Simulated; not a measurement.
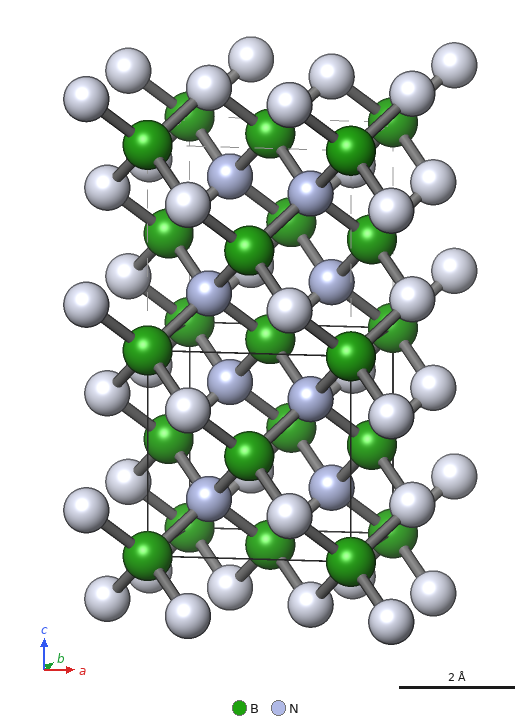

Ball-and-stick representation of a periodic structure, projected slightly off an axis. Solid lines give the conventional unit cell, repeated here 1×1×2 times. The first bonded neighbours in the surrounding cells are also shown, in fainter colours.

BN, space group F-43m (No. 216), a = 3.63 Å, b = 3.63 Å, c = 3.63 Å, α = 90.00°, β = 90.00°, γ = 90.00°.

Level of theory: DFT PBE, scalar-relativistic, plane waves, PAW. Settings were an energy cutoff of 420 eV, k-points about 0.25 Å⁻¹ apart, no spin polarisation.

### Metal or not?

An insulator at this level, with a gap of 4.46 eV on the k-mesh (the true edges may lie between mesh points, so the gap can be somewhat smaller).

Source of the structure: a structure listed in the Materials Project. It was relaxed with DFT PBE, scalar-relativistic, plane waves, PAW under a constraint or pressure on the cell, so some stress remains.

Run time: the PBE cell relaxation behind this (2 atoms in its input) took 5 s on one thread of Arm Neoverse V2, with a peak memory of 0.26 GiB. The host was shared, and the program was a development build.
